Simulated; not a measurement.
**C₃H₅ClF₂: a short trajectory**

What does C₃H₅ClF₂ do in its first 40 fs with a Nosé-Hoover thermostat, with the temperature set to 1500 K?

Computed with an electronic-structure code, Gaussian basis. Level: r2SCAN/def2-SVP with D3(BJ) dispersion.

**1. The geometry**

The structure was relaxed beforehand with PBE0-D4 in a triple-zeta def2 set.

SMILES `FCC(Cl)CF`, 11 atoms, charge 0, spin multiplicity 1.

Atoms are counted from 1 here; the program's logs count them from 0.

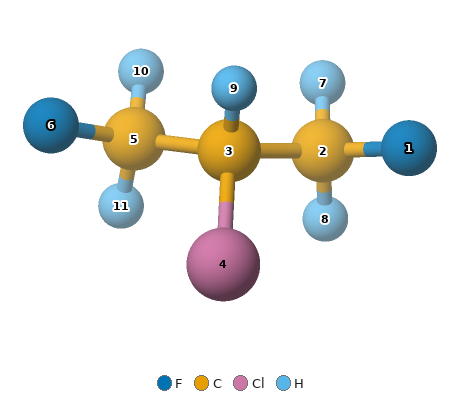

The geometry (colours as in the key); atoms are numbered from 1 in the order of the file.

**2. The run**

File in.yaml:

```yaml
crystal:
  periodic: [false, false, false]
  atoms:
    - {symbol: F, position_ang: [0.032224, -1.963397, 1.420164]}
    - {symbol: C, position_ang: [0.301135, -1.216123, 0.301479]}
    - {symbol: C, position_ang: [-0.305009, 0.161082, 0.426849]}
    - {symbol: Cl, position_ang: [-2.083286, 0.053142, 0.464798]}
    - {symbol: C, position_ang: [0.141754, 1.056081, -0.704169]}
    - {symbol: F, position_ang: [-0.270188, 2.346632, -0.487458]}
    - {symbol: H, position_ang: [1.389661, -1.128945, 0.207461]}
    - {symbol: H, position_ang: [-0.099136, -1.742312, -0.569846]}
    - {symbol: H, position_ang: [-0.006475, 0.603571, 1.379323]}
    - {symbol: H, position_ang: [1.236409, 1.055992, -0.759481]}
    - {symbol: H, position_ang: [-0.271591, 0.717176, -1.658418]}
basis:
  gaussian: {orbitals: def2-SVP}
hamiltonian: {xc: {name: r2SCAN}, dispersion: d3bj}
md: {timestep: 2 fs, n_steps: 20, ensemble: nvt_nose_hoover, temperature: 1500, initial_velocities: maxwell_boltzmann, seed: 653}
```

Started as:

```console
> dft run in.yaml --threads 4 --pin off --events-out ev --progress --plain --max-ram 10444MiB
```

Output, cut to the lines that bear on the results:

```text
Warning: the engine holds no damping parameters fitted to this dispersion correction and functional, so the run takes those fitted to r2scan beside the three-body term, which d3bj leaves out (hamiltonian.dispersion, under Limitations)
Functional definition: r2SCAN
  name "r2SCAN"
  cite "Furness, Kaplan, Ning, Perdew & Sun, J. Phys. Chem. Lett. 11, 8208 (2020) doi:10.1021/acs.jpclett.0c02405"
  cite "Furness, Kaplan, Ning, Perdew & Sun, J. Phys. Chem. Lett. 11, 9248 (2020) doi:10.1021/acs.jpclett.0c03077"
  parent r2scan
[...]
1255 factors; their error is unknown
[...]
mean field -21132.99226276 eV, -776.6231411998 hartree, gradient 2.9e-5 eV, S^2 0.000000; 0 other end points of the search recorded, 0 dependent functions left out
[...]
reference -21132.99227019 eV, -776.6231414728 hartree; 29, 29 occupied and 84, 84 virtual orbitals, 1255 factors
md step     0: t =     0.00 fs  T =  1500.0 K  F+E_penalty+E_count = -21133.05614178 eV  E_kin = 1.745010 eV  conserved = -21131.31113180 eV  (28 SCF iters)
[...]
md step     5: t =    10.00 fs  T =  1035.3 K  F+E_penalty+E_count = -21132.49552577 eV  E_kin = 1.204398 eV  conserved = -21131.29403116 eV  (29 SCF iters, 3 dispersion substeps)
[...]
md step    10: t =    20.00 fs  T =   728.4 K  F+E_penalty+E_count = -21132.09178140 eV  E_kin = 0.847364 eV  conserved = -21131.25911072 eV  (31 SCF iters, 3 dispersion substeps)
[...]
md step    15: t =    30.00 fs  T =   934.6 K  F+E_penalty+E_count = -21132.32035725 eV  E_kin = 1.087310 eV  conserved = -21131.26816562 eV  (31 SCF iters, 3 dispersion substeps)
[...]
md step    19: t =    38.00 fs  T =   682.6 K  F+E_penalty+E_count = -21131.93556050 eV  E_kin = 0.794056 eV  conserved = -21131.20342489 eV  (31 SCF iters, 3 dispersion substeps)
[...]
md step    20: t =    40.00 fs  T =   874.3 K  F+E_penalty+E_count = -21132.20858506 eV  E_kin = 1.017140 eV  conserved = -21131.26028028 eV  (31 SCF iters, 3 dispersion substeps)
Total energy: -21132.20859266 eV, -776.5943418548 hartree
Atom 0 at    -0.049399    -2.011605     1.432874 Å, force     0.368889     0.056744    -0.483646 eV/Å
Atom 1 at     0.312068    -1.367520     0.292294 Å, force    -0.611145     2.431486    -1.414036 eV/Å
Atom 2 at    -0.132172     0.170880     0.385436 Å, force    -1.323309    -0.727981     3.675963 eV/Å
Atom 3 at    -2.038089     0.117771     0.473237 Å, force     1.164079    -0.112229    -0.073642 eV/Å
Atom 4 at     0.256001     1.184624    -0.599835 Å, force     2.109655    -2.363386    -1.994885 eV/Å
Atom 5 at    -0.490868     2.282641    -0.563915 Å, force    -0.029877     1.090195     0.409916 eV/Å
Atom 6 at     1.385368    -1.480999     0.000629 Å, force    -0.181583     0.039734     0.770525 eV/Å
Atom 7 at    -0.257974    -1.687551    -0.613366 Å, force    -0.009038    -0.514864     0.600606 eV/Å
Atom 8 at     0.167711     0.683800     1.376842 Å, force    -0.643857    -1.339317    -0.745904 eV/Å
Atom 9 at     1.377026     1.303868    -0.286306 Å, force    -1.382711     0.601976    -1.154811 eV/Å
Atom 10 at     0.133854     0.683676    -1.614352 Å, force     0.538897     0.837641     0.409913 eV/Å
Dipole moment:     0.668303    -0.084183    -0.272330 e Å
```

Wall time 17 s (4 threads of AMD EPYC 9R45, shared host).

**3. Frames and traces**

Step by step, with energies from the first frame:

```csv
time (fs),T (K),potential (meV),conserved (meV),C3–C5 (Å)
0.0,1500,0.0,0.00,1.510
2.0,1089,643.6,165.62,1.423
4.0,809,842.8,38.60,1.346
6.0,387,1448.7,153.18,1.313
8.0,559,1215.9,119.57,1.342
10.0,1035,560.6,17.10,1.418
12.0,946,792.1,142.19,1.507
14.0,928,708.0,34.59,1.583
16.0,681,1066.2,102.96,1.639
18.0,540,1250.9,122.06,1.673
20.0,728,964.4,52.02,1.689
22.0,675,1092.8,115.45,1.685
24.0,724,973.4,48.89,1.654
26.0,689,1054.2,85.21,1.604
28.0,685,1087.2,109.26,1.552
30.0,935,735.8,42.97,1.507
32.0,903,830.7,95.15,1.472
34.0,941,737.2,37.93,1.443
36.0,844,884.7,66.53,1.429
38.0,683,1120.6,107.71,1.437
40.0,874,847.6,50.85,1.466
```

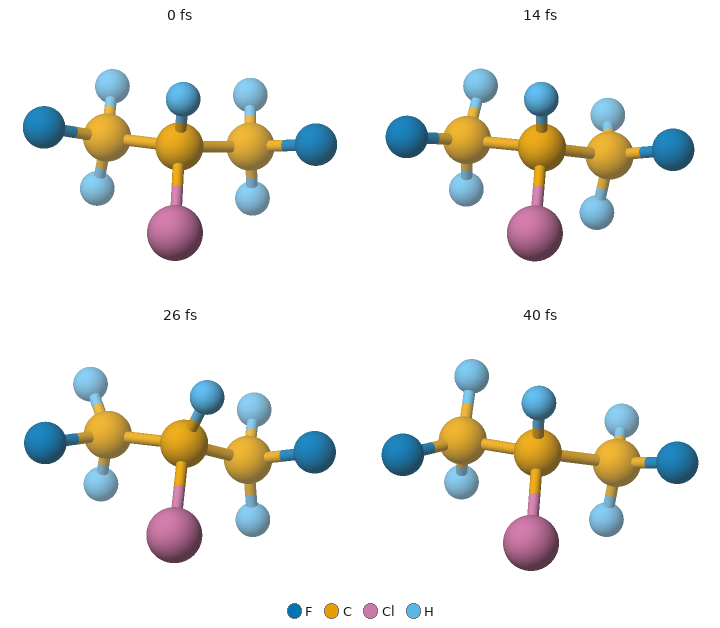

Four frames; sticks are those of the first frame.

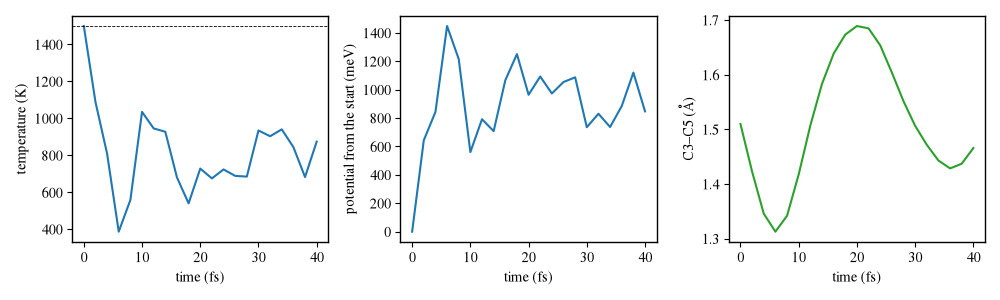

Temperature (the set value dashed), potential energy and the bond that swings most.

Positions (Å) and forces (eV/Å) at 40.0 fs:

```xyz
11

F    -0.049   -2.012    1.433    0.369    0.057   -0.484
C     0.312   -1.368    0.292   -0.611    2.431   -1.414
C    -0.132    0.171    0.385   -1.323   -0.728    3.676
Cl   -2.038    0.118    0.473    1.164   -0.112   -0.074
C     0.256    1.185   -0.600    2.110   -2.363   -1.995
F    -0.491    2.283   -0.564   -0.030    1.090    0.410
H     1.385   -1.481    0.001   -0.182    0.040    0.771
H    -0.258   -1.688   -0.613   -0.009   -0.515    0.601
H     0.168    0.684    1.377   -0.644   -1.339   -0.746
H     1.377    1.304   -0.286   -1.383    0.602   -1.155
H     0.134    0.684   -1.614    0.539    0.838    0.410
```

**4. Outcome**

| quantity | value |
| --- | --- |
| length | 20 steps of 2.0 fs |
| temperature, first and last frame | 1500, 874 K |
| temperature, second half | mean 789 K, from 675 to 941 K |
| swing of the potential | 1449 meV |
| largest change of the conserved energy | 165.62 meV |
| range of C3–C5 | 1.313 to 1.689 Å |

The temperature starts at 1500 K and ranges from 387 to 1500 K; in so small a system it swings widely. The conserved energy moves by 165.62 meV, 11.4 % of the potential's swing: the step is long for the fastest motion. C3–C5 swings most, by 0.38 Å; no bond breaks. A run of 40 fs gives no averages.
